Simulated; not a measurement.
HfH: geometry relaxation

System: HfH (Fm-3m, 2 atoms in the cell).
Method: DFT PBE, scalar-relativistic, plane waves, PAW, no spin polarisation.

The structure derives from an entry of the Crystallography Open Database. It belongs to a series of runs on one base structure; here: 1 H put on empty site 1 of 1 host cells, relaxed. Figures and captions count atoms from 1; the log counts them from 0 in places.

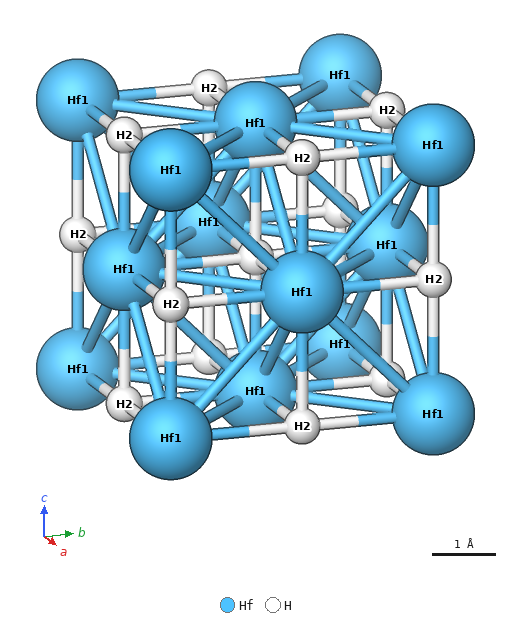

Figure 1. The starting structure (ball-and-stick view of the cell 4 times as large as that of the calculation, set on its symmetry axes, seen slightly off an axis; atoms are numbered from 1 in the order of the input). Near neighbours in the crystal (not all of them lie inside the picture): Hf has 6 H at 2.24 Å and 12 Hf at 3.17 Å; H has 6 Hf at 2.24 Å.

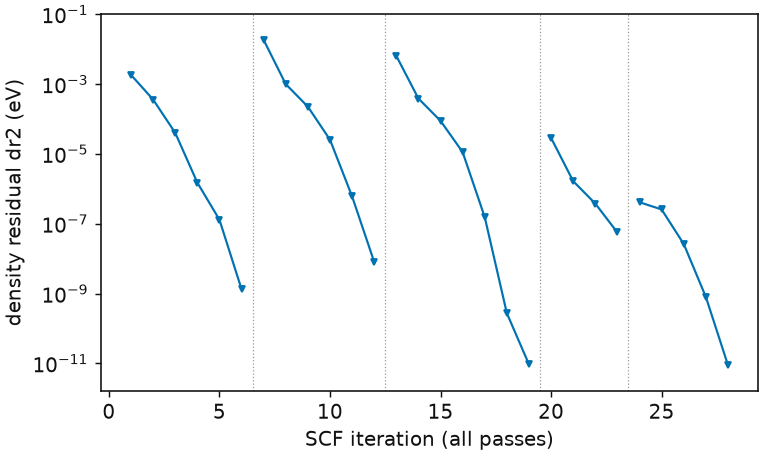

Figure 2. Convergence of the self-consistent field: density residual dr2 against the SCF iteration. The dotted lines part the SCF passes of the relaxation: geometry steps, rejected trials and re-solves on a re-selected basis. The 5 passes take 4 to 7 iterations each, 28 in all.

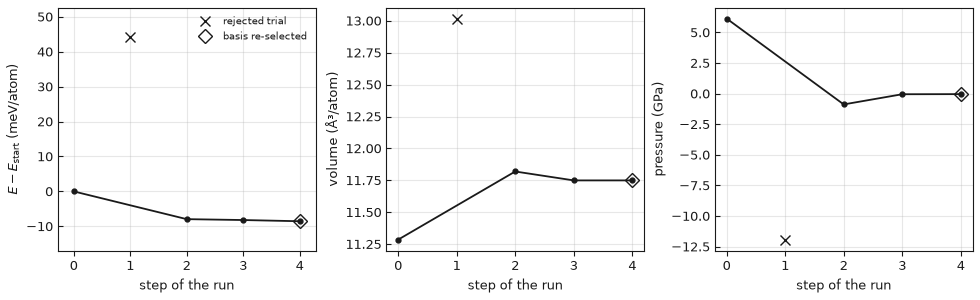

Figure 3. Progress of the relaxation, step by step (the first geometry is step 0 here and step 1 in the log).

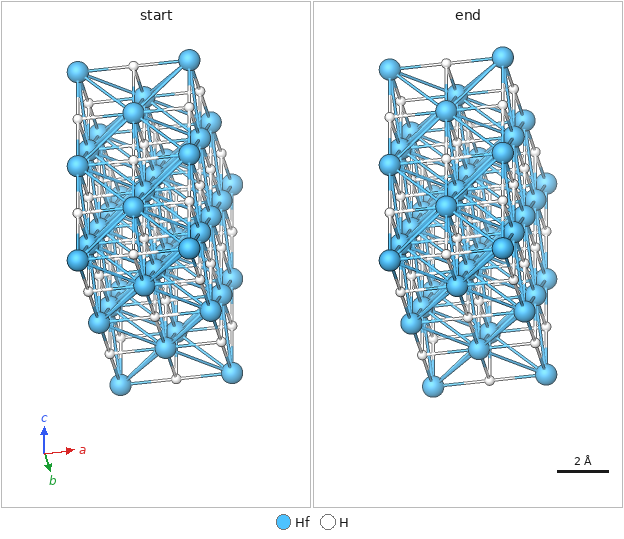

Figure 4. Before (left) and after (right) the relaxation, at one scale (ball-and-stick view of the cell 4 times as large as that of the calculation, set on its symmetry axes, repeated 1 × 2 × 2, seen at an oblique angle). The atoms keep their places relative to the cell (all moves are under 0.005 Å). The volume changes by +4.1 %, with a = b = c 4.486 → 4.547 Å (+1.4 %). Among the contacts that change: Hf1–Hf1 3.172 → 3.215 Å, Hf1–H2 2.243 → 2.273 Å. The space group stays Fm-3m (No. 225). After 3 geometry steps the energy has fallen by 8.2 meV per atom. All forces vanish by symmetry, so only the cell relaxes. The pressure goes from 6.14 to −0.04 GPa. The line search rejected the trial step at point 1 (counted from 0) and went back. A last SCF at the same geometry on a re-selected plane-wave basis shifts the energy by −0.3 meV per atom. (Atoms are counted from 1 in the order of the input.)

The input and output of the run follow.

The input
```yaml
crystal:
  lattice:
    - [0.0, 2.2430318278, 2.2430318278]
    - [2.2430318278, 0.0, 2.2430318278]
    - [2.2430318278, 2.2430318278, 0.0]
  atoms:
    - { symbol: Hf, position: [0.0, 0.0, 0.0] }
    - { symbol: H, position: [0.5, 0.5, 0.5] }
basis:
  ecutwfc: 420
kpoints:
  mp_grid: { grid: [8, 8, 8] }
hamiltonian:
  xc: pbe
scf:
  occupations: { method: gaussian, width: 0.1 }
output:
  forces: true
  stress: true
  eigenvalues: true
relax:
  adjacent_minimum: "off"
  f_tol: 0.0325
  max_steps: 70
  cell: { stress_tol: 0.24 }
```

Launch command:
```bash
dft run input.yaml --threads 2 --pin off --max-ram 5120MiB --backend cpu --events-out ev --progress --plain --runs-dir out
```

Output
```
Engine: dft, aarch64-unknown-linux-gnu
Pseudopotentials: kind: paw
Pseudopotential: Hf, paw, valence charge 26, recommended cutoff 420 eV (normal), Hf.paw
Pseudopotential: H, paw, valence charge 1, recommended cutoff 420 eV (normal), H.paw
Functional definition: PBE
  parameter kappa = 0.804
  parameter beta = 0.06672455060314922
  exchange = pbe_x(kappa = kappa, mu = beta*pi^2/3)
  correlation = pbe_c(beta = beta)
Crystal: 2 atoms, lattice volume = 22.570 Å³
Basis set: ecut = 420 eV, 459 PW (Γ), exchange–correlation on 48×48×48 points (8 copies of the dense FFT grid, shifted against one another)
Bands: 18, of which v1, the nominal top of the filled ones, is band 14 counted from 1 (13 counted from 0)
Symmetry: 48 space group operations
Space group: Fm-3m (ITA 225), of the structure as read, at distance tolerance 2.8e-5 Å
k-points: 29 of 512
Non-local potential: Hf, projectors of the file, l = 0: 3, l = 1: 2, l = 2: 2, l = 3: 3
Non-local potential: H, projectors of the file, l = 0: 2, l = 1: 1
PAW form: soft (Blöchl's): semilocal exchange-correlation on the pseudo side does not see the compensation charge
PAW one-centre angular grid: Hf, 590 points (default); XC on 64 Gauss nodes
PAW one-centre angular grid: H, 110 points (default); XC on 64 Gauss nodes
Initial density: superposition of atomic densities (neutral atoms: chi_scale 0, normalization atom), corrected by the library's trained network
Initial wavefunctions: pseudopotential atomic-orbital guess
Functional: x = pbe(κ = 0.804, μ = 0.2195149727645171), c = pbe(β = 0.06672455060314922)
SCF iter   1: F=—  HF=-15737.702252 eV  |F-HF|=—  |Δ(HF+E_count)|=         —  Δρ=4.14e-3  dr2=1.84e-3  ethr=1.77e-3  ⟨swp⟩=5.0  Hψ=2180  notcnv=0
preconditioner: auto → none  [insulator: Δε(μ)=0.139 eV  Ē_g=19.106 eV  σ=0.100 eV  W_gap=0.64  n_scr=14 (ndim 8)  ℏωp=39.1 eV  f_vac=0.000  D(μ)=0.50/eV (n_scr^D=0)  ε∞_Penn≈5.2]
SCF iter   2: F=—  HF=-15737.702554 eV  |F-HF|=—  |Δ(HF+E_count)|=   3.02e-4  Δρ=1.82e-3  dr2=3.62e-4  ethr=6.80e-6  ⟨swp⟩=2.6  Hψ=1130  notcnv=0
SCF iter   3: F=—  HF=-15737.702830 eV  |F-HF|=—  |Δ(HF+E_count)|=   2.76e-4  Δρ=5.32e-4  dr2=4.04e-5  ethr=1.34e-6  ⟨swp⟩=2.0  Hψ=779  notcnv=0
SCF iter   4: F=—  HF=-15737.702789 eV  |F-HF|=—  |Δ(HF+E_count)|=   4.13e-5  Δρ=1.33e-4  dr2=1.51e-6  ethr=1.50e-7  ⟨swp⟩=2.0  Hψ=896  notcnv=0
SCF iter   5: F=—  HF=-15737.702788 eV  |F-HF|=—  |Δ(HF+E_count)|=   6.41e-7  Δρ=3.19e-5  dr2=1.31e-7  ethr=5.59e-9  ⟨swp⟩=2.3  Hψ=866  notcnv=0
SCF iter   6: F=-15737.702788 eV  HF=-15737.702788 eV  |F-HF|=4.73e-10  |Δ(HF+E_count)|=   6.82e-9  Δρ=3.46e-6  dr2=1.34e-9  ethr=3.70e-10  ⟨swp⟩=6.2  Hψ=2217  notcnv=0
SCF 1 converged in 6 iterations: F = -15737.702788 eV  dr2 = 1.34e-9
  greatest PAW one-centre occupation: 0.998 electrons in one spin orbital (limit 2), on the Hf atom at site 0 (counted from 0), in its partial waves of l = 0
relax step   1: F+E_penalty+E_count = -15737.70278801 eV  Δ(F+E_penalty+E_count) = +0.000e0 eV  max|allowed force component| = 9.861e-31 eV/Å  Δτ_max = 0.0000 Å  P = +6.135 GPa  Ω = 22.570 Å³  (6 SCF iters, dr2 threshold 1.00e-7 eV, accepted)
Crystal: 2 atoms, lattice volume = 26.035 Å³
Basis set: ecut = 420 eV, 531 PW (Γ), exchange–correlation on 48×48×48 points (8 copies of the dense FFT grid, shifted against one another)
Initial density: handed on by an earlier stage of this run
Initial wavefunctions: those handed on with the density
iter 1 solved again at ethr=6.74e-5 eV; its pass at ethr=3.10e-3 eV (dr2=1.82e-2 eV) is discarded
SCF iter   1: F=—  HF=-15737.619724 eV  |F-HF|=—  |Δ(HF+E_count)|=         —  Δρ=9.89e-3  dr2=1.85e-2  ethr=6.74e-5  ⟨swp⟩=1.3  Hψ=3333  notcnv=0
preconditioner: auto → none  [insulator: Δε(μ)=0.186 eV  Ē_g=18.851 eV  σ=0.100 eV  W_gap=0.80  n_scr=14 (ndim 8)  ℏωp=36.4 eV  f_vac=0.000  D(μ)=0.40/eV (n_scr^D=0)  ε∞_Penn≈4.7]
SCF iter   2: F=—  HF=-15737.614134 eV  |F-HF|=—  |Δ(HF+E_count)|=   5.59e-3  Δρ=2.73e-3  dr2=1.00e-3  ethr=6.74e-5  ⟨swp⟩=2.0  Hψ=1022  notcnv=0
SCF iter   3: F=—  HF=-15737.614187 eV  |F-HF|=—  |Δ(HF+E_count)|=   5.28e-5  Δρ=1.38e-3  dr2=2.26e-4  ethr=3.72e-6  ⟨swp⟩=2.0  Hψ=804  notcnv=0
SCF iter   4: F=—  HF=-15737.614331 eV  |F-HF|=—  |Δ(HF+E_count)|=   1.44e-4  Δρ=4.44e-4  dr2=2.56e-5  ethr=8.36e-7  ⟨swp⟩=2.0  Hψ=891  notcnv=0
SCF iter   5: F=—  HF=-15737.614366 eV  |F-HF|=—  |Δ(HF+E_count)|=   3.50e-5  Δρ=7.45e-5  dr2=6.10e-7  ethr=9.48e-8  ⟨swp⟩=2.0  Hψ=861  notcnv=0
SCF iter   6: F=-15737.614365 eV  HF=-15737.614365 eV  |F-HF|=3.89e-9  |Δ(HF+E_count)|=   2.47e-7  Δρ=5.89e-6  dr2=8.09e-9  ethr=7.41e-10  ⟨swp⟩=6.8  Hψ=2501  notcnv=0
SCF 2 converged in 6 iterations: F = -15737.614365 eV  dr2 = 8.09e-9
  greatest PAW one-centre occupation: 0.998 electrons in one spin orbital (limit 2), on the Hf atom at site 0 (counted from 0), in its partial waves of l = 3
relax step   2: F+E_penalty+E_count = -15737.61436534 eV  Δ(F+E_penalty+E_count) = +8.842e-2 eV  max|allowed force component| = 3.533e-31 eV/Å  Δτ_max = 0.0000 Å  P = -11.930 GPa  Ω = 26.035 Å³  energy of the carried Pulay correction = -2.374e-3 eV  (6 SCF iters, dr2 threshold 2.00e-7 eV, rejected (line search))
Crystal: 2 atoms, lattice volume = 23.638 Å³
iter 1 solved again at ethr=2.27e-5 eV; its pass at ethr=3.10e-3 eV (dr2=6.13e-3 eV) is discarded
SCF iter   1: F=—  HF=-15737.720606 eV  |F-HF|=—  |Δ(HF+E_count)|=         —  Δρ=6.42e-3  dr2=6.44e-3  ethr=2.27e-5  ⟨swp⟩=2.0  Hψ=3078  notcnv=0
preconditioner: auto → none  [insulator: Δε(μ)=0.185 eV  Ē_g=18.837 eV  σ=0.100 eV  W_gap=0.78  n_scr=14 (ndim 8)  ℏωp=38.2 eV  f_vac=0.000  D(μ)=0.34/eV (n_scr^D=0)  ε∞_Penn≈5.1]
SCF iter   2: F=—  HF=-15737.718651 eV  |F-HF|=—  |Δ(HF+E_count)|=   1.95e-3  Δρ=1.85e-3  dr2=3.87e-4  ethr=2.27e-5  ⟨swp⟩=2.0  Hψ=903  notcnv=0
SCF iter   3: F=—  HF=-15737.718632 eV  |F-HF|=—  |Δ(HF+E_count)|=   1.93e-5  Δρ=9.43e-4  dr2=8.88e-5  ethr=1.43e-6  ⟨swp⟩=2.1  Hψ=856  notcnv=0
SCF iter   4: F=—  HF=-15737.718681 eV  |F-HF|=—  |Δ(HF+E_count)|=   4.93e-5  Δρ=3.03e-4  dr2=1.13e-5  ethr=3.29e-7  ⟨swp⟩=2.0  Hψ=900  notcnv=0
SCF iter   5: F=—  HF=-15737.718683 eV  |F-HF|=—  |Δ(HF+E_count)|=   1.16e-6  Δρ=4.15e-5  dr2=1.55e-7  ethr=4.18e-8  ⟨swp⟩=2.9  Hψ=896  notcnv=0
SCF iter   6: F=—  HF=-15737.718679 eV  |F-HF|=—  |Δ(HF+E_count)|=   3.39e-6  Δρ=1.21e-6  dr2=2.74e-10  ethr=1.71e-12  ⟨swp⟩=4.8  Hψ=2703  notcnv=0
SCF iter   7: F=-15737.718679 eV  HF=-15737.718679 eV  |F-HF|=1.09e-11  |Δ(HF+E_count)|=  7.64e-11  Δρ=2.45e-7  dr2=9.42e-12  ethr=1.02e-12  ⟨swp⟩=2.8  Hψ=2069  notcnv=0
SCF 3 converged in 7 iterations: F = -15737.718679 eV  dr2 = 9.42e-12
relax step   3: F+E_penalty+E_count = -15737.71867922 eV  Δ(F+E_penalty+E_count) = -1.589e-2 eV  max|allowed force component| = 3.410e-31 eV/Å  Δτ_max = 0.0000 Å  P = -0.880 GPa  Ω = 23.638 Å³  energy of the carried Pulay correction = -7.696e-4 eV  (7 SCF iters, accepted)
Crystal: 2 atoms, lattice volume = 23.499 Å³
iter 1 solved again at ethr=7.46e-8 eV; its pass at ethr=3.10e-3 eV (dr2=2.01e-5 eV) is discarded
SCF iter   1: F=—  HF=-15737.719194 eV  |F-HF|=—  |Δ(HF+E_count)|=         —  Δρ=4.22e-4  dr2=2.88e-5  ethr=7.46e-8  ⟨swp⟩=2.6  Hψ=2731  notcnv=0
preconditioner: auto → none  [insulator: Δε(μ)=0.174 eV  Ē_g=18.949 eV  σ=0.100 eV  W_gap=0.75  n_scr=14 (ndim 8)  ℏωp=38.3 eV  f_vac=0.000  D(μ)=0.36/eV (n_scr^D=0)  ε∞_Penn≈5.1]
SCF iter   2: F=—  HF=-15737.719184 eV  |F-HF|=—  |Δ(HF+E_count)|=   1.04e-5  Δρ=1.21e-4  dr2=1.66e-6  ethr=7.46e-8  ⟨swp⟩=2.0  Hψ=907  notcnv=0
SCF iter   3: F=—  HF=-15737.719184 eV  |F-HF|=—  |Δ(HF+E_count)|=   6.33e-8  Δρ=6.14e-5  dr2=3.79e-7  ethr=7.41e-10  ⟨swp⟩=5.7  Hψ=2410  notcnv=0
SCF iter   4: F=-15737.719184 eV  HF=-15737.719184 eV  |F-HF|=4.15e-8  |Δ(HF+E_count)|=   2.23e-7  Δρ=2.09e-5  dr2=5.63e-8  ethr=7.41e-10  ⟨swp⟩=5.1  Hψ=2292  notcnv=0
SCF 4 converged in 4 iterations: F = -15737.719184 eV  dr2 = 5.63e-8
relax step   4: F+E_penalty+E_count = -15737.71918423 eV  Δ(F+E_penalty+E_count) = -5.050e-4 eV  max|allowed force component| = 2.794e-31 eV/Å  Δτ_max = 0.0000 Å  P = -0.048 GPa  Ω = 23.499 Å³  energy of the carried Pulay correction = -6.711e-4 eV  (4 SCF iters, dr2 threshold 2.00e-7 eV, accepted)
Initial wavefunctions: pseudopotential atomic-orbital guess (no wavefunctions were taken with the density)
iter 1 solved again at ethr=5.79e-9 eV; its pass at ethr=3.10e-3 eV (dr2=1.56e-6 eV) is discarded
SCF iter   1: F=—  HF=-15737.719861 eV  |F-HF|=—  |Δ(HF+E_count)|=         —  Δρ=1.82e-4  dr2=4.14e-7  ethr=5.79e-9  ⟨swp⟩=3.7  Hψ=3892  notcnv=0
preconditioner: auto → none  [insulator: Δε(μ)=0.174 eV  Ē_g=18.956 eV  σ=0.100 eV  W_gap=0.75  n_scr=14 (ndim 8)  ℏωp=38.3 eV  f_vac=0.000  D(μ)=0.37/eV (n_scr^D=0)  ε∞_Penn≈5.1]
SCF iter   2: F=—  HF=-15737.719871 eV  |F-HF|=—  |Δ(HF+E_count)|=   9.56e-6  Δρ=9.52e-5  dr2=2.57e-7  ethr=1.53e-9  ⟨swp⟩=2.2  Hψ=917  notcnv=0
SCF iter   3: F=—  HF=-15737.719873 eV  |F-HF|=—  |Δ(HF+E_count)|=   2.80e-6  Δρ=4.61e-5  dr2=2.64e-8  ethr=9.50e-10  ⟨swp⟩=2.0  Hψ=874  notcnv=0
SCF iter   4: F=—  HF=-15737.719874 eV  |F-HF|=—  |Δ(HF+E_count)|=   9.57e-7  Δρ=6.35e-6  dr2=8.06e-10  ethr=9.78e-11  ⟨swp⟩=2.0  Hψ=904  notcnv=0
SCF iter   5: F=-15737.719874 eV  HF=-15737.719874 eV  |F-HF|=1.09e-11  |Δ(HF+E_count)|=   1.72e-8  Δρ=3.26e-7  dr2=9.02e-12  ethr=1.71e-12  ⟨swp⟩=4.9  Hψ=1964  notcnv=0
SCF 5 converged in 5 iterations: F = -15737.719874 eV  dr2 = 9.02e-12
relax step   5: F+E_penalty+E_count = -15737.71987436 eV  Δ(F+E_penalty+E_count) = -6.901e-4 eV  max|allowed force component| = 2.527e-31 eV/Å  Δτ_max = 0.0000 Å  P = -0.039 GPa  Ω = 23.499 Å³  stress off target by 3.89e-2 GPa  SCF on the basis re-selected at this cell (its energy is not comparable with the rows above)  (5 SCF iters)
basis re-selected at this cell: Δ(F+E_penalty+E_count) = -6.901e-4 eV, ΔP = +0.009 GPa vs the last step (what re-selecting the basis moved, of the pressure what is left beyond the Pulay correction that the steps carried, after the strain that the cell walked since its last selection, with what the two solves' SCF thresholds leave and, on support functions, any second-order correction that the steps lacked; it is no measure of the basis error at this ecutwfc). This SCF's stress stands 3.89e-2 GPa from its target on what of the cell is left free (relax.cell.stress_tol is 2.40e-1 GPa) and its largest allowed force component is 2.53e-31 eV/Å (relax.f_tol is 3.25e-2 eV/Å): within both
SCF converged after 5 iterations
Free energy (F): -15737.719874 eV
Harris-Foulkes:  -15737.719874 eV  (|F-HF|=1.09e-11)
Internal energy: -15737.718050 eV  (E = F + TS)
E sigma→0 (E₀):  -15737.718962 eV
Entropy (-TS):   -0.001825 eV (-0.912 meV/atom)
Fermi energy:    19.609293 eV
--- Per-component energies (eV) ---
  E_band       = 40.983665
  E_kinetic    = 437.806832
  E_local      = -5082.443902  (includes V_loc(G=0)·N_el)
  E_nonlocal   = -1243.216557
  E_hartree    = 2392.224014
  E_xc         = -309.477442
  E_vxc        = -278.502840  (∫ρ·V_xc dr)
  E_paw        = -6927.748777  (= ΣΔE_a)
  E_vpaw       = 1422.893061  (= ΣTr[D̂ρ^β])
  E_aug_tail   = -0.001075  (compensation charges beyond the density's cutoff)
  E_ewald      = -5004.861143
  E_smearing   = -0.001825  (= −TS)
  E_closure    = -0.000000  (closes the sum)
  Σ components = -15737.719874   (vs F -15737.719874, Δ=0.00e0)
--- Forces (eV/Å), atoms counted from 1 ---
  atom   1  Hf     0.00000000     0.00000000     0.00000000
  atom   2  H      0.00000000    -0.00000000     0.00000000
  max |Σ_I F_I| component: 5.46e-31 eV/Å
--- Stress (GPa, compression-positive) ---
       -0.038866      -0.000000      -0.000000
       -0.000000      -0.038866      -0.000000
       -0.000000      -0.000000      -0.038866
  P = ⅓ Tr σ = -0.0389 GPa (-0.389 kbar)
--- Band table (eV; the first three rows and the last of 29) ---
  k-point 0: bands = ["-42.2218", "-10.5681", "-10.5681", "-10.5681", "7.8186", "7.8186", "7.8186", "7.8333", "7.9003", "7.9003", "7.9003", "9.7636", "20.7461", "20.7461", "20.7461", "23.2723", "23.2723", "26.6089"]
  k-point 1: bands = ["-42.2143", "-10.6825", "-10.5819", "-10.5819", "7.8134", "7.8243", "7.8243", "7.8406", "7.8911", "7.8911", "7.9007", "10.2296", "20.1905", "20.9509", "20.9509", "22.9847", "22.9847", "25.6077"]
  k-point 2: bands = ["-42.1961", "-10.9494", "-10.6150", "-10.6150", "7.8006", "7.8368", "7.8368", "7.8599", "7.8713", "7.8713", "7.9016", "11.4879", "18.7954", "20.9023", "20.9023", "23.2305", "23.2305", "24.6925"]
  k-point 28: bands = ["-42.1534", "-11.0353", "-11.0353", "-10.8432", "7.8430", "7.8440", "7.8440", "7.8472", "7.8506", "7.8506", "7.9031", "13.2614", "18.8335", "18.8335", "21.1440", "26.0995", "27.6506", "27.8651"]
--- Relaxed structure (4 steps of the walk, 3 accepted, 1 SCFs on fresh bases) ---
  F+E_penalty+E_count = -15737.71987436 eV   max|allowed force component| = 2.527e-31 eV/Å   (the final SCF, on the basis selected at the relaxed cell)
  cell:  # Å, volume = 23.4988 Å³
    - [-1.974456662747041e-34, 2.273378499448844, 2.273378499448844]
    - [2.273378499448844, 5.09537203289559e-35, 2.273378499448844]
    - [2.273378499448844, 2.273378499448844, -9.55382256167923e-35]
  atoms:
    - { symbol: Hf, position: [2.230648480008426e-48, -2.1035460025150683e-48, -3.1839170612086075e-48] }
    - { symbol: H, position: [0.5, 0.5, 0.5] }
```

Trajectory as extended XYZ (Å, eV, eV/Å), 5 frames, from step=1 to step=5
```
2
Lattice="0.0000 2.2430 2.2430 2.2430 0.0000 2.2430 2.2430 2.2430 0.0000" Properties=species:S:1:pos:R:3:forces:R:3 step=1 energy=-15737.70279 pressure_GPa=6.14
Hf    0.0000    0.0000    0.0000    0.0000   0.0000   0.0000
H     2.2430    2.2430    2.2430    0.0000   0.0000   0.0000
2
Lattice="0.0000 2.3524 2.3524 2.3524 0.0000 2.3524 2.3524 2.3524 0.0000" Properties=species:S:1:pos:R:3:forces:R:3 step=2 energy=-15737.61436 pressure_GPa=-11.93 accepted=F
Hf    0.0000    0.0000    0.0000    0.0000   0.0000   0.0000
H     2.3524    2.3524    2.3524    0.0000   0.0000   0.0000
2
Lattice="0.0000 2.2779 2.2779 2.2779 0.0000 2.2779 2.2779 2.2779 0.0000" Properties=species:S:1:pos:R:3:forces:R:3 step=3 energy=-15737.71868 pressure_GPa=-0.88
Hf    0.0000    0.0000    0.0000    0.0000   0.0000   0.0000
H     2.2779    2.2779    2.2779    0.0000   0.0000   0.0000
2
Lattice="0.0000 2.2734 2.2734 2.2734 0.0000 2.2734 2.2734 2.2734 0.0000" Properties=species:S:1:pos:R:3:forces:R:3 step=4 energy=-15737.71918 pressure_GPa=-0.05
Hf    0.0000    0.0000    0.0000    0.0000   0.0000   0.0000
H     2.2734    2.2734    2.2734    0.0000   0.0000   0.0000
2
Lattice="0.0000 2.2734 2.2734 2.2734 0.0000 2.2734 2.2734 2.2734 0.0000" Properties=species:S:1:pos:R:3:forces:R:3 step=5 energy=-15737.71987 pressure_GPa=-0.04
Hf    0.0000    0.0000    0.0000    0.0000   0.0000   0.0000
H     2.2734    2.2734    2.2734    0.0000   0.0000   0.0000
```

Key numbers

```json
{"quantity": "outcome", "value": "converged"}
{"quantity": "space group (tolerance 0.01 Å)", "value": "Fm-3m (225)"}
{"quantity": "electrons treated", "value": "27"}
{"quantity": "free energy", "value": "−15737.7199 eV"}
{"quantity": "Fermi energy", "value": "19.609 eV"}
{"quantity": "gap on the k-point mesh", "value": "none (metallic)"}
{"quantity": "pressure", "value": "−0.04 GPa"}
{"quantity": "final volume", "value": "23.50 Å³"}
{"quantity": "largest force (length of the vector) at the end", "value": "under 0.001 eV/Å"}
{"quantity": "final cell", "value": "a = 3.215 Å, b = 3.215 Å, c = 3.215 Å, α = 60.00°, β = 60.00°, γ = 60.00°"}
{"quantity": "hardware", "value": "2 threads of Arm Neoverse V2, 24 GiB of memory available, shared host"}
{"quantity": "wall time", "value": "2.4 s (CPU time 4.3 s)"}
{"quantity": "peak memory", "value": "0.29 GiB"}
```

Remarks

Spin–orbit coupling is left out, which matters for Hf.
